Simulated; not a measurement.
# Charge state 0 of H_F in LiF (Fm-3m), part 2 of 2

How does the lattice of LiF (Fm-3m) respond to H_F at charge 0, and which states lie at the filling edge? The model is a cell of 250 host atoms with 1 F taken out and 1 H put in.

Plane-wave PAW DFT, LDA; relaxation and single points of a defect supercell.

So far: Starting point; Relaxation, LDA.

## Step 3: Single point

Level of this step: plane-wave PAW DFT, LDA; single point of a neutral defect supercell on the structure relaxed with LDA.

This run also reports how far each state near the gap is spread.

File q0.point/input.yaml:

```yaml
crystal:
  checkpoint: "../q0.relax_smeared.run"
  host: checkpoint
basis:
  ecutwfc: 420
  xc_grid: 2
hamiltonian:
  xc: lda
kpoints:
  mp_grid: { grid: [1, 1, 1] }
scf:
  occupations: { method: fermi_dirac, width: 0.01 }
  max_iter: 100
output:
  forces: true
  eigenvalues: true
  charged_corrections:
    epsilon: 2.09
    static_epsilon: 9.0
    defect_position: [0.5, 0.5, 0.5]
  eigenstates: { localisation: true }
  populations: true
  band_densities: [{ bands: [v1, v1] }, { bands: [c1, c1] }]
  write_density: true
  write_potential: true
  volumetric_format: npy
  elf: true
checkpoint:
  write: "../q0.point.run"
  compress: false
  write_wavefunctions: false
  write_every: 100000
```

On the command line:

```
dft run input.yaml --threads 4 --pin off --max-ram 18841MiB --backend cpu --events-out ev --progress --plain --runs-dir out
```

Numbers of over 12 decimals in the logs are rounded to 6 here.

What it wrote:

```text
[...]
crystal.checkpoint: the structure is that of <dir>, a `relax` run, at its step 4: its result, under lda at a charge of 0 e; 250 atoms read, 0 with a starting moment; no density is read with it (checkpoint.read); crystal.structure_sha256 for this input is
[...]
Crystal: 250 atoms, lattice volume = 1866.416 Å³
Basis set: ecut = 420 eV, 36325 PW (Γ), exchange–correlation on 192×192×192 points (8 copies of the dense FFT grid, shifted against one another)
Bands: 872, of which v1, the nominal top of the filled ones, is band 622 counted from 1 (621 counted from 0)
Symmetry: 1 space group operations
[...]
k-points: 1
[...]
SCF iter   1: F=—  HF=-124059.061515 eV  |F-HF|=—  |Δ(HF+E_count)|=         —  Δρ=2.30e-2  dr2=6.58e0  ethr=1.77e-3  ⟨swp⟩=6.0  Hψ=3611  notcnv=0  defer=66
[...]
SCF iter   7: F=-124056.418321 eV  HF=-124056.418321 eV  |F-HF|=8.12e-8  |Δ(HF+E_count)|=   6.23e-7  Δρ=2.29e-6  dr2=9.92e-8  ethr=8.04e-12  ⟨swp⟩=29.0  Hψ=10174  notcnv=0
SCF 1 converged in 7 iterations: F = -124056.418321 eV  dr2 = 9.92e-8
[...]
SCF converged after 7 iterations
Free energy (F): -124056.418321 eV
[...]
Internal energy: -124056.418321 eV  (E = F + TS)
E sigma→0 (E₀):  -124056.418321 eV
Fermi energy:    7.365055 eV
[...]
--- Forces (eV/Å), atoms counted from 1 ---
  atom   1  Li    -0.00006267    -0.00008336    -0.00004597
  atom   2  F     -0.00012907    -0.00004517     0.00039845
  [... 73 atoms left out ...]
  atom  76  F      0.00031947     0.00056496     0.00056126
  [... 39 atoms left out ...]
  atom 116  F      0.00092190     0.00018815     0.00019507
  [... 7 atoms left out ...]
  atom 124  F      0.00050313     0.00011098    -0.00001805
  [... 1 atom left out ...]
  atom 126  H      0.00062871     0.00054055     0.00021026
  atom 127  Li     0.00019441    -0.00003530    -0.00058137
  [... 7 atoms left out ...]
  atom 135  Li    -0.00002835    -0.00069275    -0.00034558
  [... 1 atom left out ...]
  atom 137  Li     0.00050212    -0.00020378    -0.00025186
  [... 37 atoms left out ...]
  atom 175  Li    -0.00057854    -0.00003134     0.00055505
  [... 1 atom left out ...]
  atom 177  Li    -0.00013258     0.00062649    -0.00037832
  [... 7 atoms left out ...]
  atom 185  Li    -0.00003470    -0.00045728     0.00054565
  [... 65 atoms left out ...]
  max |Σ_I F_I| component: 2.31e-6 eV/Å
--- Band table (eV) ---
[...]
--- Löwdin populations: 250 sites ---
  site symbol       q [e]
     0     Li      2.2261
     1      F      7.7098
  [... 73 atoms left out ...]
    75      F      7.7117
  [... 39 atoms left out ...]
   115      F      7.7117
  [... 7 atoms left out ...]
   123      F      7.7117
  [... 1 atom left out ...]
   125      H      1.5678
   126     Li      2.2474
  [... 7 atoms left out ...]
   134     Li      2.2474
  [... 1 atom left out ...]
   136     Li      2.2474
  [... 37 atoms left out ...]
   174     Li      2.2474
  [... 1 atom left out ...]
   176     Li      2.2474
  [... 7 atoms left out ...]
   184     Li      2.2474
  [... 65 atoms left out ...]
  spilling = 0.006433 (of n_electrons = 1244.000000)
--- Band densities, each state counted as filled ---
  window                                       electrons  max residual (eV)  cut levels
  bands: [v1, v1]                               2.000000             2.0e-9           0
  bands: [c1, c1]                               2.000000             3.2e-5           0
```

It took 90 s on 4 threads of Arm Neoverse V2, shared host; peak memory 3.7 GiB.

In the SCF lines HF is the Harris–Foulkes energy and dr2 the Hartree energy of the density residual, in eV; the loop may stop once dr2 is under the threshold and the program's other checks hold. Hψ counts applications of the Hamiltonian.

From eigenstates.tsv, first k-point; energies on the run's zero. The participation number counts the atoms that a state is spread over, of 250; bands count from 0.

```tsv
spin	band	energy (eV)	occupation	participation	largest share on	share
both	616	1.220	2.00	69.2	F238	0.04
both	617	1.220	2.00	69.2	F54	0.03
both	618	1.310	2.00	130.7	F8	0.01
both	619	1.310	2.00	131.3	F2	0.01
both	620	1.310	2.00	131.1	F100	0.01
both	621	3.685	2.00	2.4	H126	0.63
both	622	11.045	0.00	244.7	Li1	0.00
both	623	11.741	0.00	79.0	H126	0.05
both	624	11.741	0.00	80.3	H126	0.05
both	625	11.741	0.00	78.9	H126	0.05
both	626	11.876	0.00	106.2	F14	0.02
```

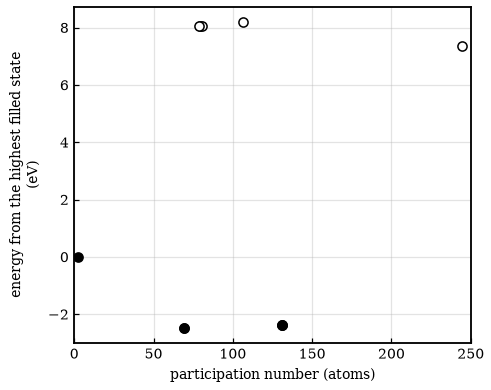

States next to the filling edge at the first k-point: energy against spread. Filled marks are occupied, open marks empty.

Under LDA at the zone centre alone, the highest filled state is spread over 2 of 250 atoms, and the lowest empty one, 7.36 eV above it, is spread over 245 of 250 atoms.

Löwdin populations of the atoms near the centre, and their excess over far atoms of the same element, which can also hold differences between inequivalent host sites (the log counts sites from 0):

```tsv
atom	distance from the centre (Å)	electrons	excess
H126	0.00	1.568	-
Li135	1.96	2.247	0.021
Li175	1.96	2.247	0.021
Li127	1.96	2.247	0.021
Li185	1.96	2.247	0.021
Li137	1.97	2.247	0.021
Li177	1.97	2.247	0.021
F124	2.76	7.712	0.002
```

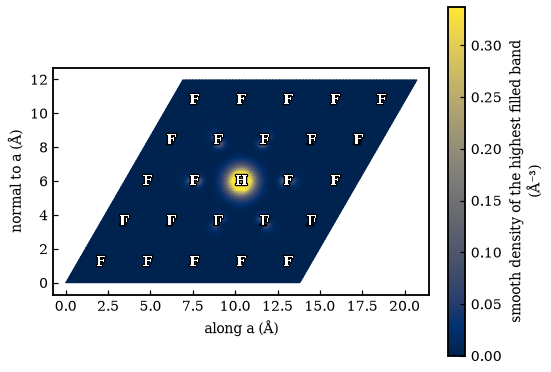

Smooth density of the highest filled band in the ac plane at fractional y = 0.500, through the centre, with atoms of F and H within 0.45 Å of it.

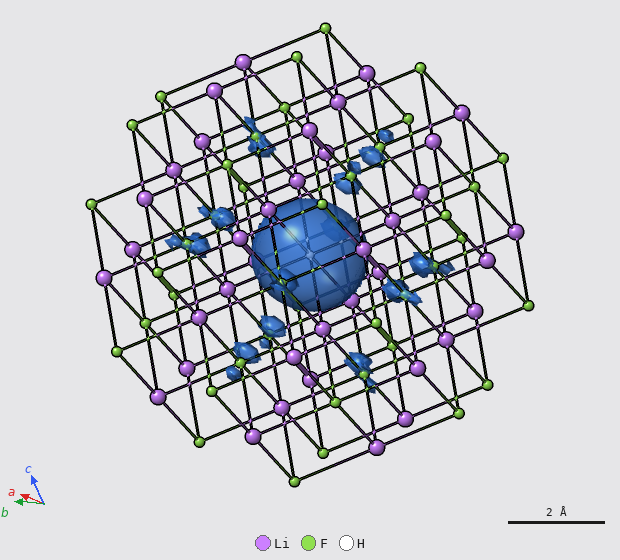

Surface of smooth density of the highest filled band = 0.054 Å⁻³, which holds about 70 % of the integral of its size. Atoms within 5.5 Å of the centre are drawn.

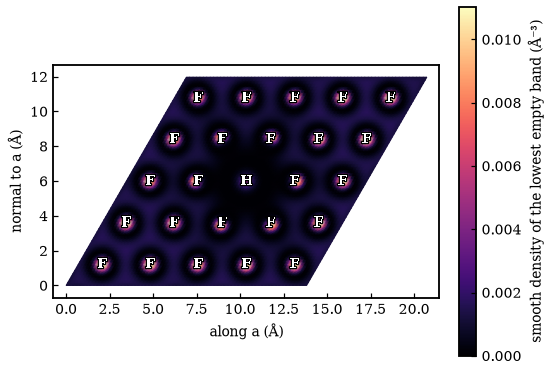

Smooth density of the lowest empty band in the ac plane at fractional y = 0.500, through the centre, with atoms of F and H within 0.45 Å of it.

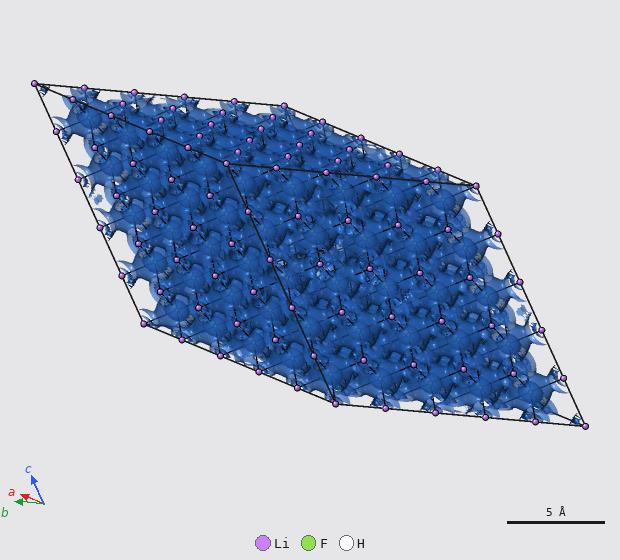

Surface of smooth density of the lowest empty band = 0.0011 Å⁻³, which holds about 70 % of the integral of its size. Bonds to atoms that aren't drawn are left out. H lies hidden behind other atoms in this view.

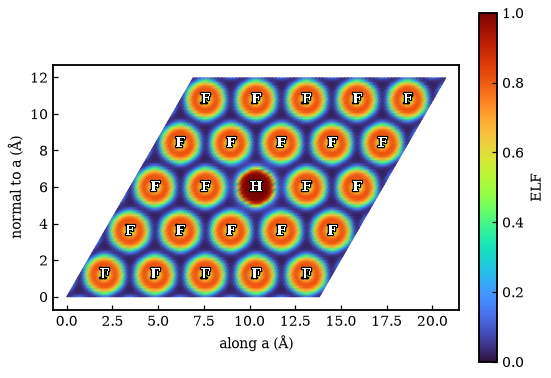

ELF in the ac plane at fractional y = 0.500, through the centre, with atoms of F and H within 0.45 Å of it. It is the smooth field of the valence electrons, not physical close to the nuclei.

From the caveats of place-levels on the LDA run of this state at the zone centre alone, each cut to its opening words:

- charge 0: its only k-point is the zone centre, where a defect's energies can be off by tenths of an eV or more

## Step 4: What came out

```yaml
charge: 0
total_moment: none, the run has no spin polarisation
energy_gained_in_the_first_finished_relaxation_of_this_state_as_set_up: 1.80 eV, from the randomly displaced start
largest_displacement_from_the_ideal_sites: 0.01 Å
neighbours_of_h126: Li 1.96, Li 1.96, Li 1.96, Li 1.96, Li 1.96, Li 1.96 Å
move_of_h126_off_its_site: 0.00 Å
highest_filled_state_at_the_first_k_point: spread over 2 of 250 atoms
lowest_empty_state_at_the_first_k_point: 7.36 eV above it, spread over 245 of 250 atoms
```

**Reading.** At charge 0 the cell relaxes by 1.80 eV from its start (a figure that depends in part on that start) in its first finished relaxation; after the last one (LDA) atoms stand up to 0.01 Å from the ideal sites; at the first k-point the highest filled state is spread over 2 of 250 atoms and the lowest empty one lies 7.36 eV above it. place-levels (LDA) holds charge 0 at 0 μB. The energy fell by 1.796 eV from the randomly displaced start; against the sites as typed, Li175 ends farthest off, by 0.01 Å, once the mean shift is taken out. Keep in mind: LDA makes the gap too small and tends to spread out bound carriers.

[Logs are printed without paths, hosts, clocks, repeated set-up lines and the standing remarks that a program may print on its own settings, such as how far it seeks lower states.]

[Hosts, paths, dates, database ids (printed as entryN), source tags and the programs' standing remarks are cut or masked in the printed files.]

[A defect's name tells the site on which it was built; relaxed atoms can leave that site.]

[For some hosts the program warned that the k-mesh of the response run may be too coarse for force constants and the static dielectric constant; such warnings are not shown here.]
